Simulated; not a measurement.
# ZrRu: a two-dimensional strain map, part 2 of 2

The task, for ZrRu: map the energy over biaxial and axial strain.

DFT PBEsol, scalar-relativistic, plane waves, PAW. The steps go on from the part before.

**8. At p = 0.000, q = 0.030**

input.yaml

```yaml
crystal:
  lattice:
    - [3.25, 0.0, 0.0]
    - [0.0, 3.25, 0.0]
    - [0.0, 0.0, 3.3475]
  atoms:
    - { symbol: Zr, position: [0.5, 0.5, 0.5] }
    - { symbol: Ru, position: [0.0, 0.0, 0.0] }
basis:
  ecutwfc: 420
kpoints:
  mp_grid: { grid: [14, 14, 14] }
hamiltonian:
  xc: pbesol
scf:
  occupations: { method: gaussian, width: 0.15 }
output:
  forces: true
  stress: true
  eigenvalues: true
```

Run with:

```console
$ dft run input.yaml --threads 1 --pin off --max-ram 1228MiB --backend cpu --events-out ev --progress --plain --runs-dir out
```

Output:

```text
[... 32 lines left out ...]
SCF 1 converged in 6 iterations: F = -9946.359659 eV  dr2 = 2.28e-9
SCF converged after 6 iterations
Free energy (F): -9946.359659 eV
Harris-Foulkes:  -9946.359659 eV  (|F-HF|=1.40e-9)
Internal energy: -9946.351913 eV  (E = F + TS)
E sigma→0 (E₀):  -9946.355786 eV
Entropy (-TS):   -0.007746 eV (-3.873 meV/atom)
Fermi energy:    18.166680 eV
--- Per-component energies (eV) ---
  E_band       = -181.749383
  E_kinetic    = 848.429399
  E_local      = -2090.522048  (includes V_loc(G=0)·N_el)
  E_nonlocal   = 426.391740
  E_hartree    = 684.080124
  E_xc         = -350.238114
  E_vxc        = -429.376116  (∫ρ·V_xc dr)
  E_paw        = -6299.905784  (= ΣΔE_a)
  E_vpaw       = -304.832966  (= ΣTr[D̂ρ^β])
  E_aug_tail   = -0.000177  (compensation charges beyond the density's cutoff)
  E_ewald      = -3165.006069
  E_core_change = 0.419016  (= ΣΔE_core)
  E_smearing   = -0.007746  (= −TS)
  E_closure    = -0.000000  (closes the sum)
  Σ components = -9946.359659   (vs F -9946.359659, Δ=0.00e0)
--- Forces (eV/Å), atoms counted from 1 ---
  atom   1  Zr     0.00000000    -0.00000000    -0.00000000
  atom   2  Ru    -0.00000000     0.00000000     0.00000000
  max |Σ_I F_I| component: 2.21e-29 eV/Å
--- Stress (GPa, compression-positive) ---
       -6.217334      -0.000000       0.000000
       -0.000000      -6.217334      -0.000000
        0.000000      -0.000000     -12.407910
  P = ⅓ Tr σ = -8.2809 GPa (-82.809 kbar)
--- Band table (eV; the first three rows and the last of 288) ---
  k-point 0: bands = ["-54.2706", "-30.6364", "-24.2996", "-24.2612", "-24.2612", "-8.5291", "-8.4879", "-8.4879", "11.4905", "13.4962", "13.5656", "16.5550", "16.5550", "16.7852", "19.7314", "20.0821", "22.8849", "22.9031"]
  k-point 1: bands = ["-54.2704", "-30.6355", "-24.3016", "-24.2609", "-24.2609", "-8.5496", "-8.4874", "-8.4874", "11.5908", "13.5713", "13.6124", "16.5518", "16.5518", "16.8109", "19.6198", "20.1068", "22.5799", "22.5799"]
  k-point 2: bands = ["-54.2699", "-30.6329", "-24.3070", "-24.2599", "-24.2599", "-8.6068", "-8.4862", "-8.4862", "11.8837", "13.7513", "13.7846", "16.5458", "16.5458", "16.8848", "19.3048", "20.1631", "21.8831", "21.8831"]
  k-point 287: bands = ["-54.2576", "-30.5269", "-24.3404", "-24.3271", "-24.3271", "-8.8977", "-8.8977", "-8.8172", "15.4935", "15.5840", "15.5840", "16.1863", "16.3856", "16.3856", "18.1739", "18.3519", "23.1338", "23.3946"]
```

It took 9.2 s on 1 thread of an Arm CPU, shared host; peak memory 0.43 GiB.

**9. Point p = 0.030, q = -0.030**

Edit input.yaml of step 8 so:

```diff
@@ -2,5 +2,5 @@
   lattice:
-    - [3.25, 0.0, 0.0]
-    - [0.0, 3.25, 0.0]
-    - [0.0, 0.0, 3.3475]
+    - [3.3475, 0.0, 0.0]
+    - [0.0, 3.3475, 0.0]
+    - [0.0, 0.0, 3.1525]
   atoms:
```

Run with:

```console
$ dft run input.yaml --threads 1 --pin off --max-ram 1228MiB --backend cpu --events-out ev --progress --plain --runs-dir out
```

Output:

```text
[... 31 lines left out ...]
SCF 1 converged in 6 iterations: F = -9946.314579 eV  dr2 = 1.52e-9
SCF converged after 6 iterations
Free energy (F): -9946.314579 eV
Harris-Foulkes:  -9946.314579 eV  (|F-HF|=4.91e-10)
Internal energy: -9946.306136 eV  (E = F + TS)
E sigma→0 (E₀):  -9946.310358 eV
Entropy (-TS):   -0.008443 eV (-4.221 meV/atom)
Fermi energy:    18.176535 eV
--- Per-component energies (eV) ---
  E_band       = -181.024333
  E_kinetic    = 848.588079
  E_local      = -2090.114550  (includes V_loc(G=0)·N_el)
  E_nonlocal   = 426.489192
  E_hartree    = 684.155490
  E_xc         = -350.264382
  E_vxc        = -429.412843  (∫ρ·V_xc dr)
  E_paw        = -6299.942354  (= ΣΔE_a)
  E_vpaw       = -304.884651  (= ΣTr[D̂ρ^β])
  E_aug_tail   = -0.000170  (compensation charges beyond the density's cutoff)
  E_ewald      = -3165.636458
  E_core_change = 0.419016  (= ΣΔE_core)
  E_smearing   = -0.008443  (= −TS)
  E_closure    = 0.000000  (closes the sum)
  Σ components = -9946.314579   (vs F -9946.314579, Δ=0.00e0)
--- Forces (eV/Å), atoms counted from 1 ---
  atom   1  Zr     0.00000000     0.00000000     0.00000000
  atom   2  Ru    -0.00000000     0.00000000     0.00000000
  max |Σ_I F_I| component: 7.49e-30 eV/Å
--- Stress (GPa, compression-positive) ---
      -12.585372       0.000000       0.000000
        0.000000     -12.585372       0.000000
        0.000000       0.000000       1.216907
  P = ⅓ Tr σ = -7.9846 GPa (-79.846 kbar)
--- Band table (eV; the first three rows and the last of 288) ---
  k-point 0: bands = ["-54.2359", "-30.6203", "-24.2683", "-24.2683", "-24.1797", "-8.5130", "-8.5130", "-8.4144", "11.5086", "13.4819", "13.6199", "16.3366", "16.8424", "16.8424", "19.5233", "20.2812", "22.9244", "22.9244"]
  k-point 1: bands = ["-54.2355", "-30.6178", "-24.2677", "-24.2677", "-24.1845", "-8.5112", "-8.5112", "-8.4483", "11.6223", "13.5355", "13.7145", "16.3702", "16.8136", "16.8136", "19.5978", "20.1657", "22.4818", "22.4818"]
  k-point 2: bands = ["-54.2345", "-30.6108", "-24.2659", "-24.2659", "-24.1979", "-8.5425", "-8.5060", "-8.5060", "11.9523", "13.6944", "13.9810", "16.4677", "16.7373", "16.7373", "19.8098", "19.8367", "21.6230", "21.6230"]
  k-point 287: bands = ["-54.2221", "-30.5053", "-24.3082", "-24.3082", "-24.2795", "-8.9798", "-8.7961", "-8.7961", "15.5061", "15.5061", "15.7075", "16.1942", "16.1942", "16.6107", "18.1318", "18.4479", "23.0533", "23.4902"]
```

It took 8.8 s on 1 thread of an Arm CPU, shared host; peak memory 0.43 GiB.

**10. p = 0.030, q = 0.000**

Edit input.yaml of step 9 so:

```diff
@@ -4,3 +4,3 @@
     - [0.0, 3.3475, 0.0]
-    - [0.0, 0.0, 3.1525]
+    - [0.0, 0.0, 3.25]
   atoms:
```

Run with:

```console
$ dft run input.yaml --threads 1 --pin off --max-ram 1228MiB --backend cpu --events-out ev --progress --plain --runs-dir out
```

Output:

```text
[... 31 lines left out ...]
SCF 1 converged in 6 iterations: F = -9946.288779 eV  dr2 = 2.06e-9
SCF converged after 6 iterations
Free energy (F): -9946.288779 eV
Harris-Foulkes:  -9946.288779 eV  (|F-HF|=7.93e-10)
Internal energy: -9946.281403 eV  (E = F + TS)
E sigma→0 (E₀):  -9946.285091 eV
Entropy (-TS):   -0.007376 eV (-3.688 meV/atom)
Fermi energy:    17.546070 eV
--- Per-component energies (eV) ---
  E_band       = -198.540362
  E_kinetic    = 846.354616
  E_local      = -2134.111126  (includes V_loc(G=0)·N_el)
  E_nonlocal   = 426.272854
  E_hartree    = 697.959055
  E_xc         = -349.438878
  E_vxc        = -428.311194  (∫ρ·V_xc dr)
  E_paw        = -6299.777139  (= ΣΔE_a)
  E_vpaw       = -304.664025  (= ΣTr[D̂ρ^β])
  E_aug_tail   = -0.000174  (compensation charges beyond the density's cutoff)
  E_ewald      = -3133.959629
  E_core_change = 0.419016  (= ΣΔE_core)
  E_smearing   = -0.007376  (= −TS)
  E_closure    = -0.000000  (closes the sum)
  Σ components = -9946.288779   (vs F -9946.288779, Δ=0.00e0)
--- Forces (eV/Å), atoms counted from 1 ---
  atom   1  Zr     0.00000000     0.00000000     0.00000000
  atom   2  Ru     0.00000000     0.00000000     0.00000000
  max |Σ_I F_I| component: 0.00e0 eV/Å
--- Stress (GPa, compression-positive) ---
      -14.916476       0.000000       0.000000
        0.000000     -14.916476       0.000000
        0.000000       0.000000      -8.540501
  P = ⅓ Tr σ = -12.7912 GPa (-127.912 kbar)
--- Band table (eV; the first three rows and the last of 288) ---
  k-point 0: bands = ["-54.8669", "-31.3379", "-24.8797", "-24.8797", "-24.8384", "-9.2206", "-9.2206", "-9.1791", "10.9591", "13.0616", "13.1285", "15.9092", "16.1432", "16.1432", "19.0534", "19.4041", "22.0960", "22.0960"]
  k-point 1: bands = ["-54.8667", "-31.3362", "-24.8793", "-24.8793", "-24.8417", "-9.2194", "-9.2194", "-9.2048", "11.0643", "13.1112", "13.2108", "15.9388", "16.1250", "16.1250", "19.1081", "19.2957", "21.7202", "21.7202"]
  k-point 2: bands = ["-54.8660", "-31.3316", "-24.8780", "-24.8780", "-24.8509", "-9.2761", "-9.2160", "-9.2160", "11.3710", "13.2582", "13.4429", "16.0246", "16.0774", "16.0774", "18.9873", "19.2581", "20.9561", "20.9561"]
  k-point 287: bands = ["-54.8558", "-31.2417", "-24.9226", "-24.9226", "-24.9060", "-9.5916", "-9.5120", "-9.5120", "14.9595", "14.9595", "15.0475", "15.6992", "15.6992", "15.8950", "17.5418", "17.7002", "22.3476", "22.5691"]
```

Wall time 8.9 s (1 thread of an Arm CPU, shared host); peak memory 0.43 GiB.

**11. Results of the scan**

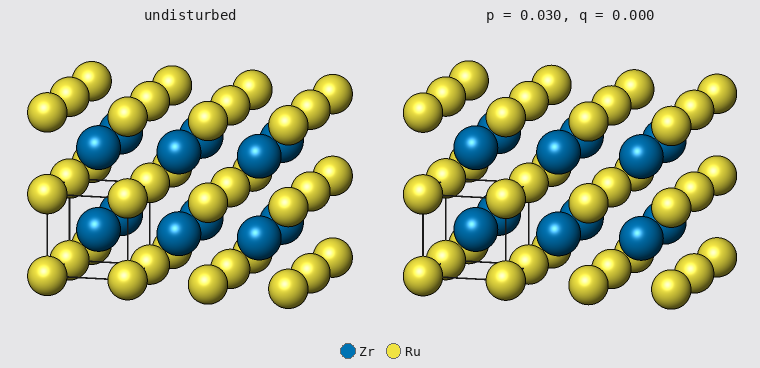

The undisturbed cell and the costliest point of the scan, at one scale, with neighbouring cells.

Energy above the undisturbed cell in meV/atom; points alike by symmetry are filled in, and a dash was not computed:

```
 p \ q  -0.030  -0.015  0.000  0.015  0.030
-0.030    58.5       –   26.0      –   27.2
-0.015       –       –      –      –      –
 0.000     7.2       –    0.0      –   25.6
 0.015       –       –      –      –      –
 0.030    48.2       –   61.1      –      –
```

Pressure in GPa:

```csv
p \ q,-0.030,-0.015,0.000,0.015,0.030
-0.030,17.3,–,9.6,–,3.2
-0.015,–,–,–,–,–
0.000,2.9,–,-3.2,–,-8.3
0.015,–,–,–,–,–
0.030,-8.0,–,-12.8,–,–
```

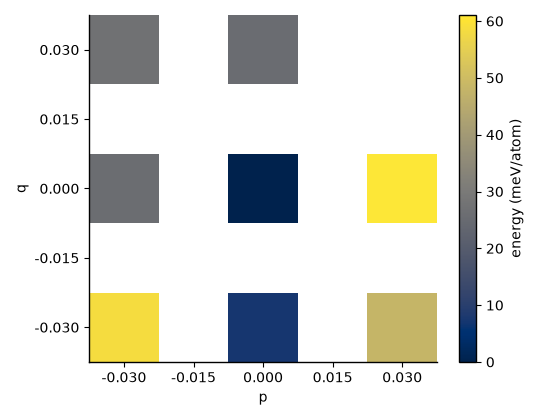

The energy map; blank cells were not computed.

**12. Outcome**

What follows sums up all 2 parts.

| quantity | value |
| --- | --- |
| highest point | 61.1 meV/atom at (p, q) = (0.030, 0.000) |
| lowest point away from the origin | 7.2 meV/atom at (0.000, -0.030) |

What this shows: The undisturbed cell is the lowest computed point.
